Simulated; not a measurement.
# C4H2Cl2Si: a spread of methods and bases, part 2 of 2

Gaussian basis; the settings change from run to run.

### Step 7. r2SCANh/x2c-TZVPPall

This run has unrestricted orbitals, relativity set to none.

Contents of in.yaml:

```yaml
crystal:
  periodic: [false, false, false]
  atoms:
    - {symbol: C, position_ang: [0.589281, -2.517791, 0.436314]}
    - {symbol: C, position_ang: [0.420593, -1.439249, -0.073481]}
    - {symbol: Si, position_ang: [0.166017, 0.178620, -0.830623]}
    - {symbol: Cl, position_ang: [-1.174220, 0.004024, -2.349152]}
    - {symbol: Cl, position_ang: [1.932726, 0.855331, -1.574562]}
    - {symbol: C, position_ang: [-0.459783, 1.359477, 0.381617]}
    - {symbol: C, position_ang: [-0.877512, 2.145040, 1.194017]}
    - {symbol: H, position_ang: [0.738904, -3.472786, 0.886521]}
    - {symbol: H, position_ang: [-1.247406, 2.841036, 1.912249]}
basis:
  gaussian: {orbitals: x2c-TZVPPall}
magnetization: {spin_polarized: true, initial_magnetization: 0}
hamiltonian: {xc: {name: r2SCANh}, pseudopotentials: {relativity: none}}
output: {forces: true}
```

Command:

```sh
> dft run in.yaml --threads 4 --pin off --events-out ev --progress --plain --max-ram 10444MiB
```

Log:

```text
Functional definition: r2SCANh
  name "r2SCANh"
  cite "Bursch, Neugebauer, Ehlert & Grimme, J. Chem. Phys. 156, 134105 (2022) doi:10.1063/5.0086040"
  cite "Furness, Kaplan, Ning, Perdew & Sun, J. Phys. Chem. Lett. 11, 8208 (2020) doi:10.1021/acs.jpclett.0c02405"
  cite "Furness, Kaplan, Ning, Perdew & Sun, J. Phys. Chem. Lett. 11, 9248 (2020) doi:10.1021/acs.jpclett.0c03077"
  parent r2scan
  parameter a = 0.1
  parameter k0 = 0.174
  parameter k1 = 0.065
  parameter a1 = 4.9479
  exchange = (1 - a)*r2scan_x(k0 = k0, k1 = k1, a1 = a1) + a*exact_x
  correlation = r2scan_c
1734 factors; their error is unknown
mean field evaluation 1: about -37075.1669 eV, gradient 4.4e1 eV
mean field evaluation 2: about -37071.6804 eV, gradient 4.9e1 eV
mean field evaluation 4: about -37084.5412 eV, gradient 2.9e0 eV
mean field evaluation 8: about -37084.5842 eV, gradient 2.7e-1 eV
mean field evaluation 16: about -37084.6018 eV, gradient 3.4e-3 eV
mean field -37084.60177209 eV, -1362.8339782783 hartree, gradient 5.7e-5 eV, S^2 0.000000; 0 other end points of the search recorded, 0 dependent functions left out
the calculation of the forces begins
reference -37084.60178474 eV, -1362.8339787431 hartree; 37, 37 occupied and 241, 241 virtual orbitals, 1734 factors
WARN: the results are in doubt because the basis set is contracted for relativity, which is off
Total energy: -37084.60178474 eV, -1362.8339787431 hartree
Atom 0 at     0.589281    -2.517791     0.436314 Å, force     0.017237    -0.110151     0.051303 eV/Å
Atom 1 at     0.420593    -1.439249    -0.073481 Å, force    -0.009721     0.053386    -0.018660 eV/Å
Atom 2 at     0.166017     0.178620    -0.830623 Å, force    -0.015643    -0.018473     0.082641 eV/Å
Atom 3 at    -1.174220     0.004024    -2.349152 Å, force    -0.019038    -0.002004    -0.024848 eV/Å
Atom 4 at     1.932726     0.855331    -1.574562 Å, force     0.026293     0.010468    -0.013552 eV/Å
Atom 5 at    -0.459783     1.359477     0.381617 Å, force     0.020109    -0.041033    -0.034517 eV/Å
Atom 6 at    -0.877512     2.145040     1.194017 Å, force    -0.043002     0.080137     0.082372 eV/Å
Atom 7 at     0.738904    -3.472786     0.886521 Å, force    -0.015877     0.101683    -0.048163 eV/Å
Atom 8 at    -1.247406     2.841036     1.912249 Å, force     0.039641    -0.074013    -0.076576 eV/Å
Dipole moment:    -0.080317    -0.094487     0.426171 e Å
In doubt: the basis set is contracted for relativity, which is off
```

Run time: 19 s. Hardware: 4 threads of Arm Neoverse V1, shared host; peak memory 1.3 GiB.

Largest force 0.123 eV/Å, dipole 2.13 D, ⟨S²⟩ 0.000. The log holds a warning on this run.

### Step 8. revPBE0/def2-TZVP

This run has density fitting with def2-universal-jkfit.

Edit in.yaml of step 7 so:

```diff
@@ -13,5 +13,3 @@
 basis:
-  gaussian: {orbitals: x2c-TZVPPall}
-magnetization: {spin_polarized: true, initial_magnetization: 0}
-hamiltonian: {xc: {name: r2SCANh}, pseudopotentials: {relativity: none}}
-output: {forces: true}
+  gaussian: {orbitals: def2-TZVP, fitting: {mean_field: def2-universal-jkfit}}
+hamiltonian: {xc: {name: revPBE0}}
```

Same command.

Log:

```text
Functional definition: revPBE0
  name "revPBE0"
  cite "Zhang & Yang, Phys. Rev. Lett. 80, 890 (1998) doi:10.1103/PhysRevLett.80.890"
  cite "Adamo & Barone, J. Chem. Phys. 110, 6158 (1999) doi:10.1063/1.478522"
  cite "Perdew, Burke & Ernzerhof, Phys. Rev. Lett. 77, 3865 (1996) doi:10.1103/PhysRevLett.77.3865"
  parameter a = 0.25
  parameter kappa = 1.245
  parameter beta = 0.06672455060314922
  exchange = (1 - a)*pbe_x(kappa = kappa, mu = beta*pi^2/3) + a*exact_x
  correlation = pbe_c(beta = beta)
720 factors; integrals over basis functions are off by at most 3.1e-1 eV
mean field evaluation 1: about -37089.9310 eV, gradient 5.9e1 eV
mean field evaluation 2: about -37088.9170 eV, gradient 5.9e1 eV
mean field evaluation 4: about -37098.0434 eV, gradient 4.3e0 eV
mean field evaluation 8: about -37098.0818 eV, gradient 1.5e-1 eV
mean field evaluation 16: about -37098.0819 eV, gradient 1.8e-5 eV
mean field -37098.08188154 eV, -1363.3293631634 hartree, gradient 1.8e-5 eV, S^2 0.000000; 0 other end points of the search recorded, 0 dependent functions left out
reference -37098.08192329 eV, -1363.3293646979 hartree; 37, 37 occupied and 210, 210 virtual orbitals, 720 factors
Total energy: -37098.08192329 eV, -1363.3293646979 hartree
```

It took 3 s on 4 threads of Arm Neoverse V1, shared host; peak memory 0.45 GiB.

### Step 9. RPA/6-31++G**

Edit in.yaml of step 8 so:

```diff
@@ -13,3 +13,4 @@
 basis:
-  gaussian: {orbitals: def2-TZVP, fitting: {mean_field: def2-universal-jkfit}}
-hamiltonian: {xc: {name: revPBE0}}
+  gaussian: {orbitals: "6-31++G**"}
+hamiltonian: {xc: {name: PBE}}
+correlation: {method: rpa}
```

The command is unchanged.

Log:

```text
Functional definition: PBE
  name "PBE"
  cite "Perdew, Burke & Ernzerhof, Phys. Rev. Lett. 77, 3865 (1996) doi:10.1103/PhysRevLett.77.3865"
  parent pbe
  parameter kappa = 0.804
  parameter beta = 0.06672455060314922
  exchange = pbe_x(kappa = kappa, mu = beta*pi^2/3)
  correlation = pbe_c(beta = beta)
1362 factors; integrals over basis functions are off by at most 8.0e-4 eV
mean field evaluation 1: about -37067.3106 eV, gradient 7.2e1 eV
mean field evaluation 2: about -37067.3051 eV, gradient 7.2e1 eV
mean field evaluation 4: about -37081.4770 eV, gradient 1.1e1 eV
mean field evaluation 8: about -37081.8803 eV, gradient 3.4e-1 eV
mean field evaluation 16: about -37081.8809 eV, gradient 9.5e-5 eV
mean field -37081.88087263 eV, -1362.7339870676 hartree, gradient 4.7e-6 eV, S^2 0.000000; 0 other end points of the search recorded, 0 dependent functions left out
19 core orbitals not correlated: weight in the atoms' cores, before any rotation towards them, 1.000 or more for the frozen orbitals, at most 0.000 for the correlated occupied ones
reference -37020.35571268 eV, -1360.4729791425 hartree; 18, 18 occupied and 120, 120 virtual orbitals, 1362 factors
Total energy: -37056.63875058 eV, -1361.8063561918 hartree
```

It took 3.7 s on 4 threads of Arm Neoverse V1, shared host; peak memory 0.34 GiB.

### Step 10. wB97X/def2-SVP

Edit in.yaml of step 9 so:

```diff
@@ -13,4 +13,4 @@
 basis:
-  gaussian: {orbitals: "6-31++G**"}
-hamiltonian: {xc: {name: PBE}}
-correlation: {method: rpa}
+  gaussian: {orbitals: def2-SVP}
+hamiltonian: {xc: {name: wB97X}}
+output: {forces: true}
```

The command is unchanged.

Log:

```text
Functional definition: wB97X
  name "wB97X"
  cite "Chai & Head-Gordon, J. Chem. Phys. 128, 084106 (2008) doi:10.1063/1.2834918"
  cite "Becke, J. Chem. Phys. 107, 8554 (1997) doi:10.1063/1.475007"
  parameter omega = 0.3/bohr
  parameter cx = 0.157706
  parameter cx1 = 0.726479
  parameter cx2 = 1.04760
  parameter cx3 = -5.70635
  parameter cx4 = 13.2794
  parameter css1 = -4.33879
  parameter css2 = 18.2308
  parameter css3 = -31.7430
  parameter css4 = 17.2901
  parameter cos1 = 2.37031
  parameter cos2 = -11.3995
  parameter cos3 = 6.58405
  parameter cos4 = -3.78132
  # The coefficients of nought are those of the uniform gas.
  exchange = spin_sum(e_x_unif_sr(omega)*poly(b97_u_x, 1 - cx, cx1, cx2, cx3, cx4)) + cx*exact_x_sr(omega)
      + exact_x_lr(omega)
  correlation = spin_sum(e_c_pw_same_spin*poly(b97_u_same, 1, css1, css2, css3, css4))
      + integral(e_c_pw_opposite_spin*poly(b97_u_opposite, 1, cos1, cos2, cos3, cos4))
1168 factors; integrals over basis functions are off by at most 1.2e-3 eV
295 factors; integrals over basis functions are off by at most 8.5e-6 eV
mean field evaluation 1: about -37084.1142 eV, gradient 3.7e1 eV
mean field evaluation 2: about -37086.5471 eV, gradient 2.2e1 eV
mean field evaluation 4: about -37087.8002 eV, gradient 2.6e0 eV
mean field evaluation 8: about -37087.9318 eV, gradient 6.1e-2 eV
mean field evaluation 16: about -37087.9318 eV, gradient 1.1e-4 eV
mean field -37087.93183440 eV, -1362.9563558110 hartree, gradient 3.4e-5 eV, S^2 0.000000; 0 other end points of the search recorded, 0 dependent functions left out
the calculation of the forces begins
reference -37087.93180629 eV, -1362.9563547779 hartree; 37, 37 occupied and 83, 83 virtual orbitals, 1168 factors
Total energy: -37087.93180629 eV, -1362.9563547779 hartree
Atom 0 at     0.589281    -2.517791     0.436314 Å, force     0.054081    -0.349524     0.166700 eV/Å
Atom 1 at     0.420593    -1.439249    -0.073481 Å, force    -0.049130     0.347767    -0.184600 eV/Å
Atom 2 at     0.166017     0.178620    -0.830623 Å, force     0.008348     0.009780    -0.044849 eV/Å
Atom 3 at    -1.174220     0.004024    -2.349152 Å, force    -0.216630    -0.024330    -0.269760 eV/Å
Atom 4 at     1.932726     0.855331    -1.574562 Å, force     0.294347     0.115739    -0.142374 eV/Å
Atom 5 at    -0.459783     1.359477     0.381617 Å, force     0.137237    -0.244065    -0.281073 eV/Å
Atom 6 at    -0.877512     2.145040     1.194017 Å, force    -0.135972     0.253441     0.264826 eV/Å
Atom 7 at     0.738904    -3.472786     0.886521 Å, force     0.062159    -0.398998     0.189578 eV/Å
Atom 8 at    -1.247406     2.841036     1.912249 Å, force    -0.154439     0.290189     0.301552 eV/Å
Dipole moment:    -0.085632    -0.100746     0.454403 e Å
```

It took 4.2 s on 4 threads of Arm Neoverse V1, shared host; peak memory 0.37 GiB.

Largest force 0.446 eV/Å, dipole 2.27 D.

### Step 11. All runs side by side

```csv
level,charge,multiplicity,geometry,functions,energy (eV),time
r2SCAN0/pcseg-2,0,1,relaxed,250,-37100.159,9 s
revPBE/6-31++G**,0,1,relaxed,157,-37094.226,2.4 s
wB97/ANO-RCC-VTZP,-1,2,shaken,250,-37198.401,1.8 min
PBEsol/def2-TZVPP,0,1,relaxed,278,-37016.488,3.2 s
wB97/def2-TZVP,0,3,relaxed,247,-37099.136,2.2 min
r2SCANh/x2c-TZVPPall,0,1,relaxed,278,-37084.602,19 s
revPBE0/def2-TZVP,0,1,relaxed,247,-37098.082,3 s
RPA/6-31++G**,0,1,relaxed,157,-37056.639,3.7 s
wB97X/def2-SVP,0,1,relaxed,120,-37087.932,4.2 s
```

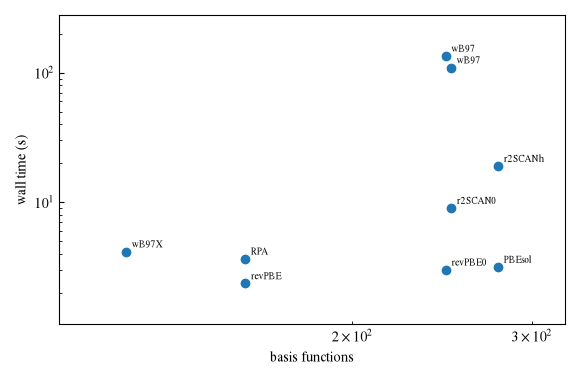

Wall time against the number of basis functions (shared host).

### Step 12. Summary of results

This closing draws on all 2 parts.

| quantity | value |
| --- | --- |
| runs | 9 |
| quickest | revPBE/6-31++G**, 2.4 s |
| slowest | wB97/def2-TZVP, 2.2 min |
| spread of total energies, same state and geometry | 83.7 eV |
| dipole, same state and geometry | 2.01 to 2.39 D |

**Reading.** wB97/def2-TZVP took 57 times as long as revPBE/6-31++G**. The jobs differ in tasks and options as well as level. Total energies at one charge and spin differ by 84 eV between levels, so only differences within one level mean anything. Some of these runs are scalar-relativistic and others not, which shifts the totals of all-electron atoms past neon by eV; core potentials, where a basis has them, take the core out of the total altogether. At the PBE0-D4/def2-TZVP geometry and in the same state, runs without warnings or point charges leave forces up to 2.11 eV/Å (revPBE/6-31++G**). At that geometry and state the dipole changes by 19 % between the lowest and highest value.
